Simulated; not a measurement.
## Run report: AlCu$_{3}$, single-point calculation

AlCu$_{3}$ (8 atoms in the cell), computed with DFT PBEsol, scalar-relativistic, plane waves, PAW, no spin polarisation.

The structure derives from a Materials Project entry. It belongs to a series of runs on one base structure; here: atom 3 (Cu) moved -0.180 A along Cartesian [0 1 0]. Figures and captions count atoms from 1; the log counts them from 0 in places.

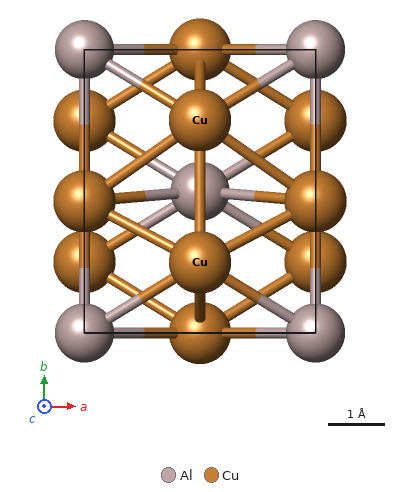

*The input geometry (ball-and-stick view of the cell of the calculation, along the c axis). An atom can appear more than once, as a periodic image.*

Near neighbours in the periodic cell (some may lie outside the picture): Al has 12 Cu at 2.38 to 2.74 Å; Cu has 4 Al at 2.38 to 2.74 Å and 8 Cu at 2.47 to 2.68 Å.

**Results in brief**

| quantity | value |
| --- | --- |
| outcome | converged |
| space group (tolerance 0.01 Å) | Pm (6) |
| electrons treated | 120 |
| free energy | −40583.2630 eV |
| Fermi energy | 15.419 eV |
| gap on the k-point mesh | none (metallic) |
| pressure | 0.67 GPa |
| largest force (length of the vector) | 1.327 eV/Å |
| hardware | 2 threads of Intel Xeon @ 2.90GHz (Ice Lake), 32 GiB of memory available, shared host |
| wall time | 96 s (CPU time 3.2 min) |
| peak memory | 1.3 GiB |

**Input**
```yaml
crystal:
  lattice:
    - [4.1756408327, 0.0, 0.0]
    - [0.0, 5.1183211522, 0.0]
    - [0.0, 0.0, 4.4727201824]
  atoms:
    - { symbol: Al, position: [0.0, 0.0, 0.664228416] }
    - { symbol: Al, position: [0.5, 0.5, 0.335771584] }
    - { symbol: Cu, position: [0.0, 0.4648322185, 0.6680840759] }
    - { symbol: Cu, position: [0.5, 0.0, 0.3319159241] }
    - { symbol: Cu, position: [0.0, 0.251018889, 0.1639074279] }
    - { symbol: Cu, position: [0.0, 0.748981111, 0.1639074279] }
    - { symbol: Cu, position: [0.5, 0.248981111, 0.8360925721] }
    - { symbol: Cu, position: [0.5, 0.751018889, 0.8360925721] }
basis:
  ecutwfc: 420
kpoints:
  mp_grid: { grid: [10, 8, 10] }
hamiltonian:
  xc: pbesol
scf:
  occupations: { method: gaussian, width: 0.15 }
output:
  forces: true
  stress: true
  eigenvalues: true
```

Command:
```bash
dft run input.yaml --threads 2 --pin off --max-ram 5120MiB --backend cpu --events-out ev --progress --plain --runs-dir out
```

**Log**
```
Engine: dft, x86_64-unknown-linux-gnu
Pseudopotentials: kind: paw
Pseudopotential: Al, paw, valence charge 3, recommended cutoff 420 eV (normal), Al.paw
Pseudopotential: Cu, paw, valence charge 19, recommended cutoff 420 eV (normal), Cu.paw
Functional definition: PBEsol
  exchange = pbesol_x
  correlation = pbesol_c
Crystal: 8 atoms, lattice volume = 95.592 Å³
Basis set: ecut = 420 eV, 1859 PW (Γ), exchange–correlation on 60×72×60 points (8 copies of the dense FFT grid, shifted against one another)
Bands: 72, of which v1, the nominal top of the filled ones, is band 60 counted from 1 (59 counted from 0)
Symmetry: 2 space group operations
Space group: Pm (ITA 6), of the structure as read, at distance tolerance 4.6e-5 Å
k-points: 252 of 800 (time reversal used)
Non-local potential: Al, projectors of the file, l = 0: 2, l = 1: 2, l = 2: 1
Non-local potential: Cu, projectors of the file, l = 0: 3, l = 1: 2, l = 2: 3, l = 3: 1
PAW form: soft (Blöchl's): semilocal exchange-correlation on the pseudo side does not see the compensation charge
PAW frozen core: Al, regenerated for the run's functional, and the local potential with it (the file was generated under x = pbe(κ = 0.804, μ = 0.2195149727645171), c = pbe(β = 0.06672455060314922))
PAW frozen core: Cu, regenerated for the run's functional, and the local potential with it (the file was generated under x = pbe(κ = 0.804, μ = 0.2195149727645171), c = pbe(β = 0.06672455060314922))
PAW one-centre angular grid: Al, 110 points (default); XC on 64 Gauss nodes
PAW one-centre angular grid: Cu, 590 points (default); XC on 64 Gauss nodes
Initial density: superposition of atomic densities (neutral atoms: chi_scale 0, normalization atom), corrected by the library's trained network
Initial wavefunctions: pseudopotential atomic-orbital guess
Functional: x = pbesol(κ = 0.804, μ = 0.12345679012345678), c = pbesol(β = 0.046)
SCF iter   1: F=—  HF=-40583.290756 eV  |F-HF|=—  |Δ(HF+E_count)|=         —  Δρ=1.54e-2  dr2=1.14e-1  ethr=1.77e-3  ⟨swp⟩=5.3  Hψ=65928  notcnv=0  defer=171
preconditioner: auto → Kerker (q_TF=auto, 2.834 Å⁻¹)  [metal: Δε(μ)=0.002 eV  Ē_g=8.847 eV  σ=0.150 eV  W_gap=0.01  n_scr=34 (ndim 8)  ℏωp=32.2 eV  f_vac=0.000  D(μ)=2.56/eV (n_scr^D=18)]
SCF iter   2: F=—  HF=-40583.264853 eV  |F-HF|=—  |Δ(HF+E_count)|=   2.59e-2  Δρ=1.39e-3  dr2=1.40e-3  ethr=9.51e-5  ⟨swp⟩=2.0  Hψ=30485  notcnv=0  defer=425
SCF iter   3: F=—  HF=-40583.263648 eV  |F-HF|=—  |Δ(HF+E_count)|=   1.20e-3  Δρ=1.69e-3  dr2=1.70e-3  ethr=1.17e-6  ⟨swp⟩=2.0  Hψ=30557  notcnv=0  defer=425
SCF iter   4: F=—  HF=-40583.263127 eV  |F-HF|=—  |Δ(HF+E_count)|=   5.22e-4  Δρ=6.04e-4  dr2=2.58e-4  ethr=1.17e-6  ⟨swp⟩=2.8  Hψ=26462  notcnv=0  defer=425
SCF iter   5: F=—  HF=-40583.263059 eV  |F-HF|=—  |Δ(HF+E_count)|=   6.74e-5  Δρ=2.09e-4  dr2=4.44e-5  ethr=2.15e-7  ⟨swp⟩=2.2  Hψ=25021  notcnv=0  defer=425
SCF iter   6: F=—  HF=-40583.263005 eV  |F-HF|=—  |Δ(HF+E_count)|=   5.41e-5  Δρ=1.18e-4  dr2=9.87e-6  ethr=3.70e-8  ⟨swp⟩=2.0  Hψ=26607  notcnv=0  defer=425
SCF iter   7: F=—  HF=-40583.263002 eV  |F-HF|=—  |Δ(HF+E_count)|=   3.20e-6  Δρ=1.58e-5  dr2=3.81e-7  ethr=8.23e-9  ⟨swp⟩=2.0  Hψ=30565  notcnv=0  defer=425
SCF iter   8: F=-40583.263002 eV  HF=-40583.263002 eV  |F-HF|=8.05e-9  |Δ(HF+E_count)|=   7.35e-8  Δρ=4.96e-6  dr2=1.85e-8  ethr=8.33e-11  ⟨swp⟩=8.3  Hψ=76945  notcnv=0
SCF 1 converged in 8 iterations: F = -40583.263002 eV  dr2 = 1.85e-8
  greatest PAW one-centre occupation: 1.000 electrons in one spin orbital (limit 2), on the Cu atom at site 5 (counted from 0), in its partial waves of l = 0
SCF converged after 8 iterations
Free energy (F): -40583.263002 eV
Harris-Foulkes:  -40583.263002 eV  (|F-HF|=8.05e-9)
Internal energy: -40583.234469 eV  (E = F + TS)
E sigma→0 (E₀):  -40583.248735 eV
Entropy (-TS):   -0.028533 eV (-3.567 meV/atom)
Fermi energy:    15.418559 eV
--- Per-component energies (eV) ---
  E_band       = -2303.285632
  E_kinetic    = 1853.466373
  E_local      = -27821.455489  (includes V_loc(G=0)·N_el)
  E_nonlocal   = 2358.770999
  E_hartree    = 12375.638436
  E_xc         = -618.752856
  E_vxc        = -758.323381  (∫ρ·V_xc dr)
  E_paw        = -10658.279565  (= ΣΔE_a)
  E_vpaw       = -2687.018446  (= ΣTr[D̂ρ^β])
  E_aug_tail   = 0.001519  (compensation charges beyond the density's cutoff)
  E_ewald      = -18073.899377
  E_core_change = 1.275491  (= ΣΔE_core)
  E_smearing   = -0.028533  (= −TS)
  E_closure    = 0.000000  (closes the sum)
  Σ components = -40583.263002   (vs F -40583.263002, Δ=0.00e0)
--- Forces (eV/Å), atoms counted from 1 ---
  atom   1  Al     0.00000000    -0.76765907     0.00776925
  atom   2  Al     0.00000000     0.06917627     0.00518944
  atom   3  Cu     0.00000000     1.32563366    -0.06452255
  atom   4  Cu     0.00000000    -0.07382250     0.00123107
  atom   5  Cu     0.00000000    -0.15115344     0.03473204
  atom   6  Cu     0.00000000    -0.13284446    -0.02770039
  atom   7  Cu     0.00000000    -0.14631487     0.10187895
  atom   8  Cu     0.00000000    -0.12300314    -0.05857339
  max |Σ_I F_I| component: 1.25e-5 eV/Å
--- Stress (GPa, compression-positive) ---
        0.372236       0.000000       0.000000
        0.000000       1.375352      -0.716772
        0.000000      -0.716771       0.276952
  P = ⅓ Tr σ = 0.6748 GPa (6.748 kbar)
--- Band table (eV; the first three rows and the last of 252) ---
  k-point 0: bands = ["-97.4488", "-97.4312", "-97.4252", "-97.4190", "-97.3862", "-97.3798", "-55.0164", "-54.9966", "-54.9891", "-54.9760", "-54.9655", "-54.9648", "-54.9429", "-54.9416", "-54.9342", "-54.9276", "-54.9246", "-54.9161", "-54.9160", "-54.8977", "-54.8865", "-54.8827", "-54.8656", "-54.8631", "4.6802", "9.0327", "9.4834", "10.2009", "10.4464", "10.6168", "10.7167", "10.7470", "10.8728", "10.9827", "11.0066", "11.2308", "11.3595", "11.5426", "11.5957", "11.8133", "11.8228", "11.9786", "12.0474", "12.0683", "12.1400", "12.3263", "12.4803", "12.5485", "12.6993", "12.7401", "12.7667", "12.8865", "12.8950", "12.9009", "12.9543", "13.1354", "13.2473", "13.7930", "14.2165", "15.1114", "17.1278", "18.7032", "19.0426", "19.3744", "19.6206", "19.7906", "20.0826", "20.8749", "21.2664", "21.5922", "21.9185", "23.0562"]
  k-point 1: bands = ["-97.4487", "-97.4312", "-97.4251", "-97.4191", "-97.3862", "-97.3798", "-55.0170", "-54.9964", "-54.9878", "-54.9769", "-54.9650", "-54.9647", "-54.9429", "-54.9419", "-54.9340", "-54.9272", "-54.9245", "-54.9162", "-54.9156", "-54.8983", "-54.8864", "-54.8835", "-54.8656", "-54.8632", "4.7570", "8.9907", "9.5307", "9.9764", "10.4202", "10.6268", "10.7163", "10.8465", "10.9054", "10.9349", "11.0211", "11.2131", "11.3575", "11.5284", "11.6071", "11.7957", "11.8464", "11.9818", "12.0319", "12.0621", "12.1813", "12.3229", "12.3796", "12.4778", "12.5478", "12.6912", "12.7296", "12.9004", "12.9091", "12.9809", "13.1450", "13.2425", "13.3411", "13.4715", "14.2047", "15.7689", "17.1492", "17.8633", "18.1592", "19.8258", "19.9541", "20.1786", "20.2730", "20.8345", "21.1140", "21.5167", "21.8189", "23.6806"]
  k-point 2: bands = ["-97.4485", "-97.4314", "-97.4251", "-97.4191", "-97.3862", "-97.3797", "-55.0184", "-54.9958", "-54.9846", "-54.9786", "-54.9657", "-54.9631", "-54.9430", "-54.9425", "-54.9337", "-54.9259", "-54.9241", "-54.9166", "-54.9146", "-54.8999", "-54.8862", "-54.8855", "-54.8655", "-54.8632", "4.9856", "8.7198", "9.6441", "9.6851", "10.3942", "10.5434", "10.7714", "10.8142", "10.9405", "10.9545", "11.1550", "11.1733", "11.3571", "11.5091", "11.6282", "11.7744", "11.8590", "11.9520", "11.9868", "12.0752", "12.0916", "12.2622", "12.3308", "12.4654", "12.5452", "12.6675", "12.6693", "12.8858", "12.9195", "12.9997", "13.1713", "13.1946", "13.2530", "13.9431", "14.1745", "16.7441", "16.9260", "17.1636", "17.3560", "19.1658", "20.0833", "20.2059", "20.5949", "20.8047", "21.1386", "22.3445", "22.5779", "24.3544"]
  k-point 251: bands = ["-97.4473", "-97.4305", "-97.4260", "-97.4197", "-97.3855", "-97.3809", "-55.0281", "-54.9936", "-54.9711", "-54.9708", "-54.9603", "-54.9551", "-54.9498", "-54.9460", "-54.9295", "-54.9258", "-54.9236", "-54.9180", "-54.9041", "-54.9026", "-54.8960", "-54.8894", "-54.8732", "-54.8709", "8.7089", "8.7672", "9.3106", "9.3567", "9.6437", "9.6700", "10.1143", "10.1381", "11.1250", "11.1443", "11.2173", "11.2406", "11.4185", "11.4553", "11.5959", "11.6804", "11.7397", "11.7961", "11.9402", "11.9523", "12.1225", "12.1365", "12.3590", "12.3791", "12.4004", "12.4185", "12.9710", "12.9726", "13.0082", "13.0203", "13.0951", "13.1394", "13.1842", "13.2076", "13.4323", "13.4463", "13.5605", "13.5658", "22.0094", "22.1865", "22.6516", "22.7318", "23.1772", "23.2251", "23.3890", "23.4242", "25.1775", "25.1786"]
```

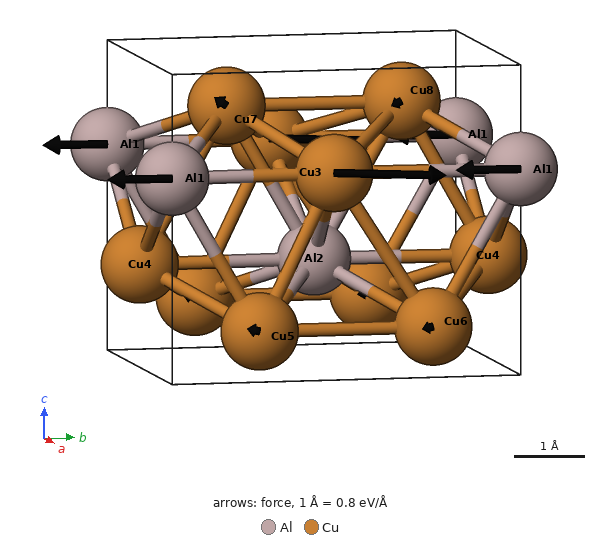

*Forces on the atoms as black arrows (ball-and-stick view of the cell of the calculation, seen slightly off an axis; atoms are numbered from 1 in the order of the input); the smallest are left out.*

The largest act on Cu3 (1.33 eV/Å); Al1 (0.77 eV/Å). The geometry is not a stationary point of this energy.

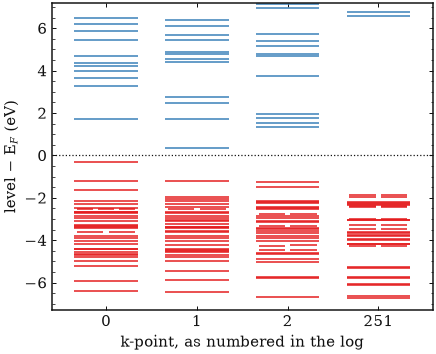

*Kohn–Sham levels near the Fermi level (dotted) at the few k-points that the log prints; levels within 0.02 eV of each other stand side by side.*

The system is metallic on the full mesh.
